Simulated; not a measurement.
# Molecular dynamics, with input and output: CH8InNO3 (part 1 of 2)

System: CH8InNO3.
Method: RKS r2SCAN-d3bjatm/def2-SVP.

The geometry comes from this level: PBE0-D4/def2-TZVP.

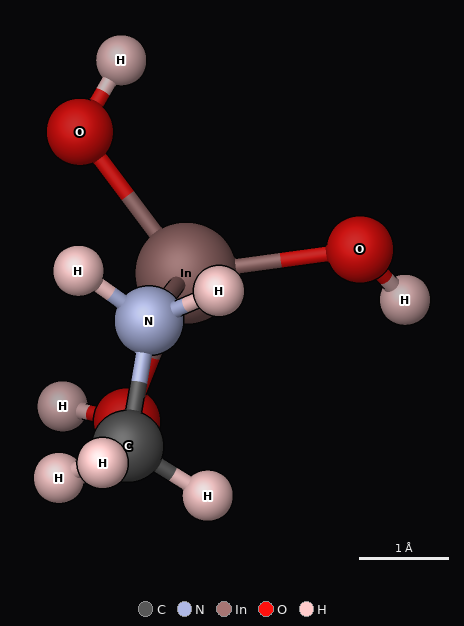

Fig. 1: The input geometry (ball-and-stick view, seen at an oblique angle). Sticks mark near contacts. Bond lengths as drawn: C–H 1.09 Å, C–N 1.47 Å, H–N 1.01 to 1.02 Å, H–O 0.96 Å, In–N 2.29 Å and In–O 2.00 Å.

Input file
```yaml
crystal:
  periodic: [false, false, false]
  atoms:
    - {symbol: C, position_ang: [0.267083, -1.512934, 1.249401]}
    - {symbol: N, position_ang: [0.920237, -0.668901, 0.240454]}
    - {symbol: In, position_ang: [-0.412150, 0.945499, -0.698622]}
    - {symbol: O, position_ang: [-1.891768, 0.940623, 0.651467]}
    - {symbol: O, position_ang: [0.968553, 2.393510, -0.573961]}
    - {symbol: O, position_ang: [-0.689658, 0.018324, -2.451486]}
    - {symbol: H, position_ang: [0.966370, -2.201490, 1.729790]}
    - {symbol: H, position_ang: [-0.525271, -2.087297, 0.770400]}
    - {symbol: H, position_ang: [-0.200047, -0.875506, 1.998552]}
    - {symbol: H, position_ang: [1.273276, -1.230627, -0.527514]}
    - {symbol: H, position_ang: [1.711583, -0.167900, 0.632133]}
    - {symbol: H, position_ang: [-1.984095, 1.792704, 1.082670]}
    - {symbol: H, position_ang: [1.200131, 2.757241, -1.430832]}
    - {symbol: H, position_ang: [-1.617343, -0.132445, -2.643554]}
basis:
  gaussian: {orbitals: def2-SVP}
hamiltonian: {xc: {name: r2SCAN}, dispersion: d3bjatm}
md: {timestep: 0.5 fs, n_steps: 50, ensemble: nvt_nose_hoover, temperature: 700, initial_velocities: maxwell_boltzmann, seed: 953}
```

Hardware: 4 threads of Arm Neoverse V1, 23 GiB of memory available, shared host.

Launch command:
```bash
dft run in.yaml --threads 4 --pin off --events-out ev --progress --plain --max-ram 11315MiB
```

The program's output
```
Functional definition: r2SCAN
  name "r2SCAN"
  cite "Furness, Kaplan, Ning, Perdew & Sun, J. Phys. Chem. Lett. 11, 8208 (2020) doi:10.1021/acs.jpclett.0c02405"
  cite "Furness, Kaplan, Ning, Perdew & Sun, J. Phys. Chem. Lett. 11, 9248 (2020) doi:10.1021/acs.jpclett.0c03077"
  parent r2scan
  parameter k0 = 0.174
  parameter k1 = 0.065
  parameter a1 = 4.9479
  exchange = r2scan_x(k0 = k0, k1 = k1, a1 = a1)
  correlation = r2scan_c
1539 factors; their error is unknown
mean field evaluation 1: about -13943.1286 eV, gradient 1.1e2 eV
mean field evaluation 2: about -13875.9712 eV, gradient 2.0e2 eV
mean field evaluation 4: about -13963.9466 eV, gradient 1.5e1 eV
mean field evaluation 8: about -13964.4025 eV, gradient 1.7e-1 eV
mean field evaluation 16: about -13964.3629 eV, gradient 1.9e-3 eV
mean field -13964.36293071 eV, -513.1808723185 hartree, gradient 5.2e-5 eV, S^2 0.000000; 0 other end points of the search recorded, 0 dependent functions left out
the calculation of the forces begins
reference -13964.36294919 eV, -513.1808729977 hartree; 33, 33 occupied and 103, 103 virtual orbitals, 1539 factors
md step     0: t =     0.00 fs  T =   700.0 K  F+E_penalty+E_count = -13964.44336574 eV  E_kin = 1.085784 eV  conserved = -13963.35758175 eV  (30 SCF iters)
these checks for a lower state are left out or cut short: starts, cluster_reference, orbital_swaps, neighbouring_geometries, increment
1539 factors; their error is unknown
mean field -13964.33336115 eV, -513.1797856570 hartree, gradient 1.0e-5 eV, S^2 0.000000; 0 other end points of the search recorded, 0 dependent functions left out
the calculation of the forces begins
reference -13964.33337962 eV, -513.1797863358 hartree; 33, 33 occupied and 103, 103 virtual orbitals, 1539 factors
md step     1: t =     0.50 fs  T =   681.4 K  F+E_penalty+E_count = -13964.41377359 eV  E_kin = 1.056889 eV  conserved = -13963.35688512 eV  (33 SCF iters)
[... from here on the SCF iterations and repeated set-up lines of each step are left out, up to the last step ...]
md step     2: t =     1.00 fs  T =   621.6 K  F+E_penalty+E_count = -13964.31861478 eV  E_kin = 0.964233 eV  conserved = -13963.35438349 eV  (33 SCF iters)
md step     3: t =     1.50 fs  T =   545.2 K  F+E_penalty+E_count = -13964.19697800 eV  E_kin = 0.845626 eV  conserved = -13963.35136039 eV  (33 SCF iters)
md step     4: t =     2.00 fs  T =   481.0 K  F+E_penalty+E_count = -13964.09546245 eV  E_kin = 0.746013 eV  conserved = -13963.34947259 eV  (32 SCF iters)
md step     5: t =     2.50 fs  T =   447.4 K  F+E_penalty+E_count = -13964.04345707 eV  E_kin = 0.693987 eV  conserved = -13963.34951762 eV  (33 SCF iters)
md step     6: t =     3.00 fs  T =   445.0 K  F+E_penalty+E_count = -13964.04106231 eV  E_kin = 0.690218 eV  conserved = -13963.35092765 eV  (33 SCF iters)
md step     7: t =     3.50 fs  T =   460.6 K  F+E_penalty+E_count = -13964.06685970 eV  E_kin = 0.714452 eV  conserved = -13963.35254046 eV  (33 SCF iters)
md step     8: t =     4.00 fs  T =   478.1 K  F+E_penalty+E_count = -13964.09496675 eV  E_kin = 0.741552 eV  conserved = -13963.35361052 eV  (33 SCF iters)
md step     9: t =     4.50 fs  T =   485.5 K  F+E_penalty+E_count = -13964.10688225 eV  E_kin = 0.753097 eV  conserved = -13963.35405826 eV  (33 SCF iters)
md step    10: t =     5.00 fs  T =   477.1 K  F+E_penalty+E_count = -13964.09378769 eV  E_kin = 0.740052 eV  conserved = -13963.35409658 eV  (33 SCF iters)
md step    11: t =     5.50 fs  T =   451.8 K  F+E_penalty+E_count = -13964.05412230 eV  E_kin = 0.700746 eV  conserved = -13963.35383439 eV  (33 SCF iters)
md step    12: t =     6.00 fs  T =   412.3 K  F+E_penalty+E_count = -13963.99212274 eV  E_kin = 0.639498 eV  conserved = -13963.35318425 eV  (33 SCF iters)
md step    13: t =     6.50 fs  T =   365.8 K  F+E_penalty+E_count = -13963.91879553 eV  E_kin = 0.567393 eV  conserved = -13963.35206650 eV  (33 SCF iters)
md step    14: t =     7.00 fs  T =   323.9 K  F+E_penalty+E_count = -13963.85240173 eV  E_kin = 0.502445 eV  conserved = -13963.35072573 eV  (33 SCF iters)
md step    15: t =     7.50 fs  T =   299.9 K  F+E_penalty+E_count = -13963.81411953 eV  E_kin = 0.465192 eV  conserved = -13963.34980466 eV  (33 SCF iters)
md step    16: t =     8.00 fs  T =   302.5 K  F+E_penalty+E_count = -13963.81821526 eV  E_kin = 0.469265 eV  conserved = -13963.34994494 eV  (33 SCF iters)
md step    17: t =     8.50 fs  T =   330.5 K  F+E_penalty+E_count = -13963.86272507 eV  E_kin = 0.512671 eV  conserved = -13963.35118668 eV  (33 SCF iters)
md step    18: t =     9.00 fs  T =   372.4 K  F+E_penalty+E_count = -13963.92912965 eV  E_kin = 0.577607 eV  conserved = -13963.35282310 eV  (32 SCF iters)
md step    19: t =     9.50 fs  T =   412.8 K  F+E_penalty+E_count = -13963.99282118 eV  E_kin = 0.640348 eV  conserved = -13963.35397436 eV  (33 SCF iters)
md step    20: t =    10.00 fs  T =   440.6 K  F+E_penalty+E_count = -13964.03604591 eV  E_kin = 0.683448 eV  conserved = -13963.35433147 eV  (33 SCF iters)
md step    21: t =    10.50 fs  T =   451.6 K  F+E_penalty+E_count = -13964.05270789 eV  E_kin = 0.700427 eV  conserved = -13963.35427044 eV  (33 SCF iters)
md step    22: t =    11.00 fs  T =   445.9 K  F+E_penalty+E_count = -13964.04351508 eV  E_kin = 0.691613 eV  conserved = -13963.35416179 eV  (33 SCF iters)
md step    23: t =    11.50 fs  T =   425.3 K  F+E_penalty+E_count = -13964.01093942 eV  E_kin = 0.659673 eV  conserved = -13963.35380088 eV  (33 SCF iters)
md step    24: t =    12.00 fs  T =   394.4 K  F+E_penalty+E_count = -13963.96171231 eV  E_kin = 0.611715 eV  conserved = -13963.35280246 eV  (33 SCF iters)
md step    25: t =    12.50 fs  T =   363.1 K  F+E_penalty+E_count = -13963.91154926 eV  E_kin = 0.563227 eV  conserved = -13963.35139086 eV  (33 SCF iters)
md step    26: t =    13.00 fs  T =   344.6 K  F+E_penalty+E_count = -13963.88152260 eV  E_kin = 0.534441 eV  conserved = -13963.35040992 eV  (33 SCF iters)
md step    27: t =    13.50 fs  T =   347.5 K  F+E_penalty+E_count = -13963.88593401 eV  E_kin = 0.539002 eV  conserved = -13963.35052739 eV  (34 SCF iters)
md step    28: t =    14.00 fs  T =   370.7 K  F+E_penalty+E_count = -13963.92268089 eV  E_kin = 0.574941 eV  conserved = -13963.35162727 eV  (34 SCF iters)
md step    29: t =    14.50 fs  T =   403.5 K  F+E_penalty+E_count = -13963.97474345 eV  E_kin = 0.625936 eV  conserved = -13963.35302364 eV  (33 SCF iters)
md step    30: t =    15.00 fs  T =   432.4 K  F+E_penalty+E_count = -13964.02018624 eV  E_kin = 0.670717 eV  conserved = -13963.35405494 eV  (33 SCF iters)
md step    31: t =    15.50 fs  T =   446.7 K  F+E_penalty+E_count = -13964.04235948 eV  E_kin = 0.692953 eV  conserved = -13963.35439358 eV  (33 SCF iters)
md step    32: t =    16.00 fs  T =   442.7 K  F+E_penalty+E_count = -13964.03536461 eV  E_kin = 0.686739 eV  conserved = -13963.35403156 eV  (33 SCF iters)
md step    33: t =    16.50 fs  T =   423.6 K  F+E_penalty+E_count = -13964.00442330 eV  E_kin = 0.657024 eV  conserved = -13963.35322597 eV  (33 SCF iters)
md step    34: t =    17.00 fs  T =   397.0 K  F+E_penalty+E_count = -13963.96197716 eV  E_kin = 0.615810 eV  conserved = -13963.35240498 eV  (33 SCF iters)
md step    35: t =    17.50 fs  T =   371.4 K  F+E_penalty+E_count = -13963.92125834 eV  E_kin = 0.576009 eV  conserved = -13963.35188594 eV  (33 SCF iters)
md step    36: t =    18.00 fs  T =   352.6 K  F+E_penalty+E_count = -13963.89153668 eV  E_kin = 0.546972 eV  conserved = -13963.35159008 eV  (33 SCF iters)
md step    37: t =    18.50 fs  T =   344.9 K  F+E_penalty+E_count = -13963.87880565 eV  E_kin = 0.534978 eV  conserved = -13963.35124160 eV  (33 SCF iters)
md step    38: t =    19.00 fs  T =   351.9 K  F+E_penalty+E_count = -13963.88893577 eV  E_kin = 0.545795 eV  conserved = -13963.35095750 eV  (32 SCF iters)
md step    39: t =    19.50 fs  T =   375.5 K  F+E_penalty+E_count = -13963.92555329 eV  E_kin = 0.582502 eV  conserved = -13963.35130202 eV  (33 SCF iters)
md step    40: t =    20.00 fs  T =   411.7 K  F+E_penalty+E_count = -13963.98233833 eV  E_kin = 0.638544 eV  conserved = -13963.35252892 eV  (33 SCF iters)
md step    41: t =    20.50 fs  T =   448.2 K  F+E_penalty+E_count = -13964.03997537 eV  E_kin = 0.695149 eV  conserved = -13963.35410450 eV  (33 SCF iters)
md step    42: t =    21.00 fs  T =   469.9 K  F+E_penalty+E_count = -13964.07417437 eV  E_kin = 0.728874 eV  conserved = -13963.35517226 eV  (33 SCF iters)
md step    43: t =    21.50 fs  T =   466.7 K  F+E_penalty+E_count = -13964.06855648 eV  E_kin = 0.723856 eV  conserved = -13963.35519043 eV  (33 SCF iters)
md step    44: t =    22.00 fs  T =   438.5 K  F+E_penalty+E_count = -13964.02319505 eV  E_kin = 0.680206 eV  conserved = -13963.35408937 eV  (33 SCF iters)
md step    45: t =    22.50 fs  T =   396.6 K  F+E_penalty+E_count = -13963.95576049 eV  E_kin = 0.615220 eV  conserved = -13963.35221585 eV  (33 SCF iters)
md step    46: t =    23.00 fs  T =   359.4 K  F+E_penalty+E_count = -13963.89567838 eV  E_kin = 0.557529 eV  conserved = -13963.35035897 eV  (33 SCF iters)
md step    47: t =    23.50 fs  T =   344.7 K  F+E_penalty+E_count = -13963.87156139 eV  E_kin = 0.534736 eV  conserved = -13963.34954569 eV  (33 SCF iters)
md step    48: t =    24.00 fs  T =   360.1 K  F+E_penalty+E_count = -13963.89573100 eV  E_kin = 0.558617 eV  conserved = -13963.35036055 eV  (33 SCF iters)
md step    49: t =    24.50 fs  T =   397.9 K  F+E_penalty+E_count = -13963.95577353 eV  E_kin = 0.617230 eV  conserved = -13963.35237074 eV  (33 SCF iters)
these checks for a lower state are left out or cut short: starts, cluster_reference, orbital_swaps, neighbouring_geometries, increment
1539 factors; their error is unknown
mean field -13963.94197641 eV, -513.1654025332 hartree, gradient 1.6e-5 eV, S^2 0.000000; 0 other end points of the search recorded, 0 dependent functions left out
the calculation of the forces begins
reference -13963.94199455 eV, -513.1654032001 hartree; 33, 33 occupied and 103, 103 virtual orbitals, 1539 factors
1539 factors; their error is unknown
mean field evaluation 416: about -13942.1987 eV, gradient 1.1e2 eV
mean field -13963.94197641 eV, -513.1654025332 hartree, gradient 2.3e-5 eV, S^2 0.000000; 1 other end points of the search recorded, 0 dependent functions left out
the calculation of the forces begins
reference -13963.94199455 eV, -513.1654032001 hartree; 33, 33 occupied and 103, 103 virtual orbitals, 1539 factors
md step    50: t =    25.00 fs  T =   439.1 K  F+E_penalty+E_count = -13964.02100989 eV  E_kin = 0.681077 eV  conserved = -13963.35441597 eV  (32 SCF iters)
```

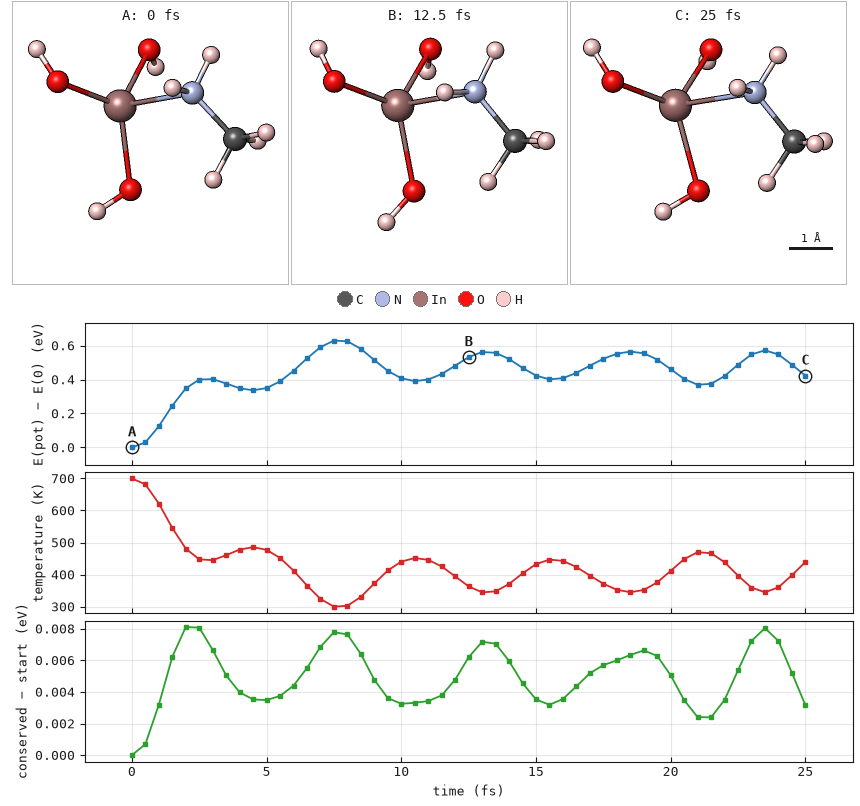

Fig. 2: Frames of the molecular dynamics (ball-and-stick, seen at a tilt) above the curves, on which the letters mark them. The trajectory kept here has 51 frames over 25 fs. The temperature starts at 700 K, ranges from 300 to 700 K and averages 396 K over the second half. The potential energy ends 0.422 eV above its first value. The conserved quantity stays within 0.0081 eV. After an unweighted best fit of the last frame on the first, the root-mean-square displacement is 0.21 Å, and H7 has moved furthest (0.33 Å).

```
Total energy: -13964.02102804 eV, -513.1683076269 hartree
Atom 0 at     0.193332    -1.531211     1.312154 Å, force     0.519033     2.666384     2.560049 eV/Å
Atom 1 at     0.926347    -0.782986     0.281812 Å, force     0.355789     0.055495    -0.389582 eV/Å
Atom 2 at    -0.424957     0.998154    -0.738097 Å, force     0.514214    -0.664879     0.302032 eV/Å
Atom 3 at    -1.805768     0.735849     0.791251 Å, force     0.619809    -0.104620    -0.852935 eV/Å
Atom 4 at     1.035725     2.448388    -0.544736 Å, force    -0.577750    -0.479031     0.060167 eV/Å
Atom 5 at    -0.703985    -0.082344    -2.451427 Å, force    -1.379318     0.368597    -0.467487 eV/Å
Atom 6 at     0.922335    -1.949022     2.048400 Å, force    -0.540751    -0.196120    -0.272516 eV/Å
Atom 7 at    -0.446916    -2.265517     0.921506 Å, force    -0.921467    -1.354967    -0.934821 eV/Å
Atom 8 at    -0.494201    -0.778005     1.876423 Å, force     1.054122    -1.152214    -0.926365 eV/Å
Atom 9 at     1.449162    -1.435559    -0.306711 Å, force    -0.558280    -0.199802    -0.585362 eV/Å
Atom 10 at     1.739111    -0.344520     0.715216 Å, force    -0.217734     0.675243     0.372111 eV/Å
Atom 11 at    -2.015680     1.620633     1.091211 Å, force    -0.237248     0.506494     0.340146 eV/Å
Atom 12 at     1.341707     2.806660    -1.390107 Å, force    -0.152043    -0.128729    -0.050921 eV/Å
Atom 13 at    -1.622009    -0.017715    -2.853704 Å, force     1.521622     0.008148     0.845484 eV/Å
Dipole moment:     0.279303    -0.235030     0.118018 e Å
```

Trajectory as extended XYZ (Å, eV, eV/Å), 15 of the 51 frames kept, from step=0 to step=50
```
14
Properties=species:S:1:pos:R:3:forces:R:3 step=0 time_fs=0.0 energy=-13964.44337 temperature=700.0
C     0.2671   -1.5129    1.2494    0.1265   0.1328  -0.1281
N     0.9202   -0.6689    0.2405   -0.2897  -0.0490   0.1401
In   -0.4122    0.9455   -0.6986   -0.0594   0.1224  -0.0860
O    -1.8918    0.9406    0.6515   -0.2367  -0.4185   0.1367
O     0.9686    2.3935   -0.5740    0.2053   0.0964   0.4026
O    -0.6897    0.0183   -2.4515    0.3568  -0.1650  -0.2588
H     0.9664   -2.2015    1.7298    0.1913  -0.2212   0.1554
H    -0.5253   -2.0873    0.7704   -0.2381  -0.1608  -0.1293
H    -0.2000   -0.8755    1.9986   -0.1687   0.2008   0.1993
H     1.2733   -1.2306   -0.5275    0.1421  -0.1600  -0.2777
H     1.7116   -0.1679    0.6321    0.2845   0.1905   0.0836
H    -1.9841    1.7927    1.0827   -0.0018   0.3390   0.1430
H     1.2001    2.7572   -1.4308    0.0502   0.1193  -0.3399
H    -1.6173   -0.1324   -2.6436   -0.3622  -0.0267  -0.0408
14
Properties=species:S:1:pos:R:3:forces:R:3 step=4 time_fs=2.0 energy=-13964.09546 temperature=481.0
C     0.2631   -1.5105    1.2606    1.5565   1.4689   2.1837
N     0.9173   -0.6946    0.2409    2.1212   1.0210  -0.6977
In   -0.4135    0.9496   -0.7030    0.0628   0.1457   0.1879
O    -1.8854    0.9275    0.6640   -0.3487   0.2310   0.4765
O     0.9788    2.4031   -0.5687    0.0607  -0.0387   0.2239
O    -0.6897    0.0077   -2.4527    2.6068   0.1807   0.2812
H     0.9610   -2.2316    1.7507   -0.3032   0.4033  -0.0230
H    -0.4745   -2.0424    0.7913   -2.2983  -1.8214  -1.4230
H    -0.3028   -0.8687    2.0337    1.0783  -0.5990  -1.0960
H     1.3568   -1.2107   -0.5888   -0.9789   0.4415   1.5441
H     1.7220   -0.1174    0.6346   -1.1825  -0.8402  -0.4875
H    -2.0446    1.7647    1.1404    0.2390  -0.3937  -0.3791
H     1.1778    2.7343   -1.4497    0.0896   0.1321  -0.2268
H    -1.5927   -0.0874   -2.6077   -2.7033  -0.3313  -0.5642
```

Cost: the run behind this (14 atoms in its input) took 3.3 min of wall time on 4 threads of Arm Neoverse V1. The machine was shared, and the program was a development build.
